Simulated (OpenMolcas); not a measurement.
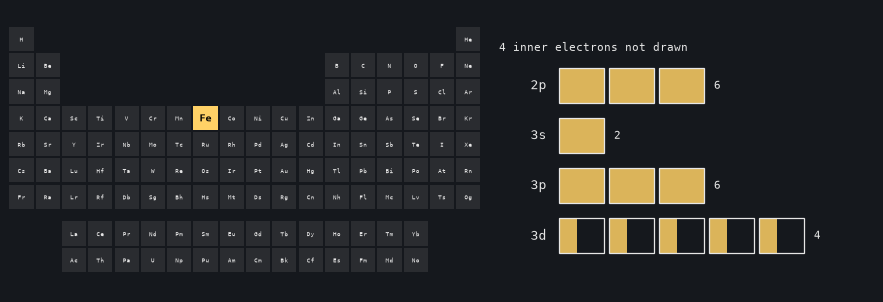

Left, the place of iron in the periodic table; right, the outer shells of the leading configuration of the lowest level: a box for each of the 2l + 1 orbitals, shaded by the share of the shell that is filled, with the electron count at the right.

# Fe⁴⁺: multiconfigurational calculation (part 1 of 2)

System: Fe⁴⁺, among 6 point charges of −2.2 e at 2.18 Å, octahedron (Oh), whose field is part of the energies.
Method: state-averaged CASSCF, active space 4 electrons in the shell 3d, basis ANO-RCC-VDZP, DKH2 scalar Hamiltonian, spin-orbit coupling by RASSI with atomic mean-field integrals (OpenMolcas).

## Input
```
&GATEWAY
Coord
1

Fe 0.0 0.0 0.0
Basis=ANO-RCC-VDZP
Group=XYZ
NoMove
AngMom=0.0 0.0 0.0
AMFI
XField
3 Angstrom 0
2.180000 0.000000 0.000000 -2.200000
0.000000 2.180000 0.000000 -2.200000
0.000000 0.000000 2.180000 -2.200000
&SEWARD
&RASSCF
FileOrb=start.orb
Symmetry=1
Spin=5
nActEl=4 0 0
Inactive=3 6
Ras2=5 0
CIRoot=5 5 1
SDav=5
CIMx=300
Iter=120 100
PrWF=0.3
OrbListing=Nothing
MaxOrb=0
>>> COPY $Project.JobIph JOB001
&RASSCF
FileOrb=start.orb
Symmetry=1
Spin=3
nActEl=4 0 0
Inactive=3 6
Ras2=5 0
CIRoot=45 45 1
SDav=45
CIMx=300
Iter=120 100
PrWF=0.3
OrbListing=Nothing
MaxOrb=0
>>> COPY $Project.JobIph JOB002
&RASSCF
FileOrb=start.orb
Symmetry=1
Spin=1
nActEl=4 0 0
Inactive=3 6
Ras2=5 0
CIRoot=50 50 1
SDav=50
CIMx=300
Iter=120 100
PrWF=0.3
OrbListing=Nothing
MaxOrb=0
>>> COPY $Project.JobIph JOB003
&RASSI
NrOfJobIphs=3 5 45 50
1 2 3 4 5
1 2 3 4 5 6 7 8 9 10 11 12 13 14 15 16 17 18 19 20 21 22 23 24 25 26 27
28 29 30 31 32 33 34 35 36 37 38 39 40 41 42 43 44 45
1 2 3 4 5 6 7 8 9 10 11 12 13 14 15 16 17 18 19 20 21 22 23 24 25 26 27
28 29 30 31 32 33 34 35 36 37 38 39 40 41 42 43 44 45 46 47 48 49 50
IphNames
JOB001
JOB002
JOB003
EJob
SpinOrbit
DIPRint=1.0
SOCoupling=1000.0
Subsets=2
Property=9
'ANGMOM' 1 'ANGMOM' 2 'ANGMOM' 3 'MLTPL  1' 1 'MLTPL  1' 2 'MLTPL  1' 3
'AMFI' 1 'AMFI' 2 'AMFI' 3
SOProperty=3
'ANGMOM' 1 'ANGMOM' 2 'ANGMOM' 3
```

The file start.orb holds starting orbitals from an earlier step. A driver script formed the levels outside the program, from RASSI's spin-orbit matrix and the active-space energies, averaged over the components of each term or state.

Hardware: 1 thread of Arm Neoverse V1, 24 GiB of memory available, shared host.

Command:
```bash
OMP_NUM_THREADS=1 MOLCAS_MEM=1689 MOLCAS_PROJECT=a pymolcas a.inp > a.log  # once for each step of the input, in one work folder
```

## Log (extracts)
```
--- SEWARD ---
Basis set label: FE.ANO-RCC...5S4P2D1F.

      Electronic valence basis set:
      ------------------
      Associated Effective Charge  26.000000 au
      Associated Actual Charge     26.000000 au
      Nuclear Model: Point charge

      Shell  nPrim  nBasis  Cartesian Spherical Contaminant
         s      21       5        X
         p      15       4        X
         d      10       2                 X
         f       6       1                 X
                  Relativistic Douglas-Kroll-Hess integrals:
                    - DKH order of Hamiltonian: 2
                    - DKH order of Properties : 0
                  Atomic mean-field integrals
--- RASSCF ---
Wave function specifications:
      -----------------------------

      Number of closed shell electrons          18
      Number of electrons in active shells       4
      Max number of holes in RAS1 space          0
      Max nr of electrons in RAS3 space          0
      Number of inactive orbitals                9
      Number of active orbitals                  5
      Number of secondary orbitals              20
      Spin quantum number                      2.0
      State symmetry                             1
Orbital specifications:
      -----------------------

      Symmetry species                           1   2
                                                ag  au
      Frozen orbitals                            0   0
      Inactive orbitals                          3   6
      Active orbitals                            5   0
      RAS1 orbitals                              0   0
      RAS2 orbitals                              5   0
      RAS3 orbitals                              0   0
      Secondary orbitals                         7  13
      Deleted orbitals                           0   0
      Number of basis functions                 15  19
      Number of CSFs                             5
      Number of root(s) required                 5
      Iter CI   SX   CI       RASSCF       Energy    max ROT     max BLB   max BLB  Level Ln srch  Step   QN
          iter iter root      energy       change     param      element    value   shift minimum  type update
 Nr of preliminary CI iterations:   1
      Total energies have been shifted. Add                -1000.00 au
        1   1    5    0  -279.72492726    0.00E+00  -2.34E-01*   4  10 2 -6.49E-01*  0.00   0.00    SX    NO
        2   1    5    0  -280.29826394   -5.73E-01*  2.43E-02    6  12 2  2.37E-01*  0.00   0.00    SX    NO
        3   1    4    0  -280.31420571   -1.59E-02* -2.13E-02    6  12 2 -3.58E-02*  0.00   0.00    SX    NO
        4   1    4    0  -280.31587471   -1.67E-03*  9.03E-03    6  12 2  2.25E-02*  0.00   0.00    SX    NO
        5   1    4    0  -280.31620986   -3.35E-04*  2.92E-03    6  12 2 -9.93E-03*  0.00   0.68    QN   YES
        6   1    3    0  -280.31630576   -9.59E-05* -6.17E-05    6  12 2 -1.01E-04*  0.00   1.02    QN   YES
        7   1    2    0  -280.31630579   -3.03E-08*  7.38E-07    4  10 2  5.34E-06   0.00   1.00    QN   YES
        8   1    2    0  -280.31630579   -1.86E-11   4.63E-08    6  12 2  4.28E-07   0.00   1.08    QN   YES
      Convergence after  8 iterations
        9   1    2    0  -280.31630579    9.09E-13   4.63E-08    6  16 2  6.58E-09   0.00   1.08    QN   YES
      Natural orbitals and occupation numbers for root  1
      sym 1:   1.000000   1.000000   0.000000   1.000000   1.000000
      Natural orbitals and occupation numbers for root  2
      sym 1:   1.000000   0.000000   1.000000   1.000000   1.000000
      Natural orbitals and occupation numbers for root  3
      sym 1:   1.000000   1.000000   1.000000   1.000000  -0.000000
::    RASSCF root number  1 Total energy:  -1280.32049315
::    RASSCF root number  2 Total energy:  -1280.32049315
::    RASSCF root number  3 Total energy:  -1280.31351422
::    RASSCF root number  4 Total energy:  -1280.31351422
::    RASSCF root number  5 Total energy:  -1280.31351422
--- RASSCF ---
Wave function specifications:
      -----------------------------

      Number of closed shell electrons          18
      Number of electrons in active shells       4
      Max number of holes in RAS1 space          0
      Max nr of electrons in RAS3 space          0
      Number of inactive orbitals                9
      Number of active orbitals                  5
      Number of secondary orbitals              20
      Spin quantum number                      1.0
      State symmetry                             1
Orbital specifications:
      -----------------------

      Symmetry species                           1   2
                                                ag  au
      Frozen orbitals                            0   0
      Inactive orbitals                          3   6
      Active orbitals                            5   0
      RAS1 orbitals                              0   0
      RAS2 orbitals                              5   0
      RAS3 orbitals                              0   0
      Secondary orbitals                         7  13
      Deleted orbitals                           0   0
      Number of basis functions                 15  19
      Number of CSFs                            45
      Number of root(s) required                45
      Iter CI   SX   CI       RASSCF       Energy    max ROT     max BLB   max BLB  Level Ln srch  Step   QN
          iter iter root      energy       change     param      element    value   shift minimum  type update
 Nr of preliminary CI iterations:   1
      Total energies have been shifted. Add                -1000.00 au
        1   1    3    0  -280.12939832    0.00E+00   1.45E-02    4  11 1 -1.72E-02*  0.00   0.00    SX    NO
        2   1    4    0  -280.13021347   -8.15E-04*  4.55E-03    6  10 2 -1.38E-02*  0.00   0.00    SX    NO
        3   1    4    0  -280.13031498   -1.02E-04*  2.25E-03    6  10 2  5.24E-03*  0.00   0.00    SX    NO
        4   1    4    0  -280.13033556   -2.06E-05* -1.02E-03    6  10 2 -2.49E-03*  0.00   0.00    SX    NO
        5   1    4    0  -280.13033989   -4.33E-06*  3.20E-04    6  10 2  1.13E-03*  0.00   0.69    QN   YES
        6   1    2    0  -280.13034103   -1.15E-06*  3.11E-07    6  10 2  1.07E-06   0.00   1.00    QN   YES
        7   1    1    0  -280.13034103   -6.82E-13   1.12E-10    6   7 2  3.28E-08   0.00   2.50    QN   YES
      Convergence after  7 iterations
        8   1    1    0  -280.13034103    9.09E-13   1.12E-10    6   7 2  3.29E-08   0.00   2.50    QN   YES
      Natural orbitals and occupation numbers for root  1
      sym 1:   0.990167   0.280210   0.383068   1.358884   0.987670
      Natural orbitals and occupation numbers for root  2
      sym 1:   0.990140   0.381770   0.281426   1.358916   0.987748
      Natural orbitals and occupation numbers for root  3
      sym 1:   1.358170   0.259155   0.405765   0.988528   0.988382
::    RASSCF root number  1 Total energy:  -1280.20031441
::    RASSCF root number  2 Total energy:  -1280.20031441
::    RASSCF root number  3 Total energy:  -1280.20031441
::    RASSCF root number  4 Total energy:  -1280.19788827
::    RASSCF root number  5 Total energy:  -1280.19788827
::    RASSCF root number  6 Total energy:  -1280.19375526
::    RASSCF root number  7 Total energy:  -1280.19375526
::    RASSCF root number  8 Total energy:  -1280.19375526
::    RASSCF root number  9 Total energy:  -1280.19267797
::    RASSCF root number 10 Total energy:  -1280.19267797
::    RASSCF root number 11 Total energy:  -1280.19267797
::    RASSCF root number 12 Total energy:  -1280.18233699
::    RASSCF root number 13 Total energy:  -1280.18233699
::    RASSCF root number 14 Total energy:  -1280.18233699
::    RASSCF root number 15 Total energy:  -1280.17990201
::    RASSCF root number 16 Total energy:  -1280.17703102
::    RASSCF root number 17 Total energy:  -1280.17703102
::    RASSCF root number 18 Total energy:  -1280.17703102
::    RASSCF root number 19 Total energy:  -1280.17150243
::    RASSCF root number 20 Total energy:  -1280.17150243
::    RASSCF root number 21 Total energy:  -1280.17150243
::    RASSCF root number 22 Total energy:  -1280.16769070
::    RASSCF root number 23 Total energy:  -1280.16425050
::    RASSCF root number 24 Total energy:  -1280.16425050
::    RASSCF root number 25 Total energy:  -1280.16425050
::    RASSCF root number 26 Total energy:  -1280.16381182
::    RASSCF root number 27 Total energy:  -1280.16381182
::    RASSCF root number 28 Total energy:  -1280.15845912
::    RASSCF root number 29 Total energy:  -1280.15845912
::    RASSCF root number 30 Total energy:  -1280.15845912
--- RASSCF ---
Wave function specifications:
      -----------------------------

      Number of closed shell electrons          18
      Number of electrons in active shells       4
      Max number of holes in RAS1 space          0
      Max nr of electrons in RAS3 space          0
      Number of inactive orbitals                9
      Number of active orbitals                  5
      Number of secondary orbitals              20
      Spin quantum number                      0.0
      State symmetry                             1
Orbital specifications:
      -----------------------

      Symmetry species                           1   2
                                                ag  au
      Frozen orbitals                            0   0
      Inactive orbitals                          3   6
      Active orbitals                            5   0
      RAS1 orbitals                              0   0
      RAS2 orbitals                              5   0
      RAS3 orbitals                              0   0
      Secondary orbitals                         7  13
      Deleted orbitals                           0   0
      Number of basis functions                 15  19
      Number of CSFs                            50
      Number of root(s) required                50
      Iter CI   SX   CI       RASSCF       Energy    max ROT     max BLB   max BLB  Level Ln srch  Step   QN
          iter iter root      energy       change     param      element    value   shift minimum  type update
 Nr of preliminary CI iterations:   1
      Total energies have been shifted. Add                -1000.00 au
        1   1    3    0  -280.03783721    0.00E+00  -6.90E-03    4  11 1 -8.26E-03*  0.00   0.00    SX    NO
        2   1    4    0  -280.03804985   -2.13E-04* -2.11E-03    5  11 2 -7.07E-03*  0.00   0.00    SX    NO
        3   1    4    0  -280.03807537   -2.55E-05* -1.05E-03    5  11 2  2.60E-03*  0.00   0.00    SX    NO
        4   1    4    0  -280.03808044   -5.08E-06* -4.66E-04    5  11 2 -1.23E-03*  0.00   0.00    SX    NO
        5   1    3    0  -280.03808149   -1.05E-06*  1.46E-04    5  11 2  5.55E-04*  0.00   0.69    QN   YES
        6   1    2    0  -280.03808176   -2.70E-07*  1.07E-07    1  12 2 -2.55E-07   0.00   1.00    QN   YES
        7   1    1    0  -280.03808176   -4.55E-13  -4.55E-11    5   8 2  2.57E-08   0.00   1.01    QN   YES
      Convergence after  7 iterations
        8   1    1    0  -280.03808176   -1.14E-12  -4.55E-11    5   8 2  2.57E-08   0.00   1.01    QN   YES
      Natural orbitals and occupation numbers for root  1
      sym 1:   1.337902   0.276410   0.947382   0.407133   1.031174
      Natural orbitals and occupation numbers for root  2
      sym 1:   0.407133   0.276410   1.263590   0.873070   1.179797
      Natural orbitals and occupation numbers for root  3
      sym 1:   1.100152   0.132154   1.415925   0.462595   0.889174
::    RASSCF root number  1 Total energy:  -1280.14041729
::    RASSCF root number  2 Total energy:  -1280.14041729
::    RASSCF root number  3 Total energy:  -1280.13993800
::    RASSCF root number  4 Total energy:  -1280.13993800
::    RASSCF root number  5 Total energy:  -1280.13993800
::    RASSCF root number  6 Total energy:  -1280.13734724
::    RASSCF root number  7 Total energy:  -1280.13323883
::    RASSCF root number  8 Total energy:  -1280.13323883
::    RASSCF root number  9 Total energy:  -1280.13323883
::    RASSCF root number 10 Total energy:  -1280.13316730
::    RASSCF root number 11 Total energy:  -1280.13291087
::    RASSCF root number 12 Total energy:  -1280.13291087
::    RASSCF root number 13 Total energy:  -1280.13291087
::    RASSCF root number 14 Total energy:  -1280.12826726
::    RASSCF root number 15 Total energy:  -1280.12826726
::    RASSCF root number 16 Total energy:  -1280.12826726
::    RASSCF root number 17 Total energy:  -1280.12269449
::    RASSCF root number 18 Total energy:  -1280.12269449
::    RASSCF root number 19 Total energy:  -1280.11830790
::    RASSCF root number 20 Total energy:  -1280.11830790
::    RASSCF root number 21 Total energy:  -1280.11830790
::    RASSCF root number 22 Total energy:  -1280.11535802
::    RASSCF root number 23 Total energy:  -1280.09084628
::    RASSCF root number 24 Total energy:  -1280.08224553
::    RASSCF root number 25 Total energy:  -1280.08224553
::    RASSCF root number 26 Total energy:  -1280.07376495
::    RASSCF root number 27 Total energy:  -1280.07376495
::    RASSCF root number 28 Total energy:  -1280.07376495
::    RASSCF root number 29 Total energy:  -1280.04032993
::    RASSCF root number 30 Total energy:  -1280.04032993
```

(Continued in part 2.) Outcome of the run: converged.

Timing: the OpenMolcas run behind this needed 31 s (wall time) on one thread of Arm Neoverse V1. The machine was shared with other jobs, which can slow a run.
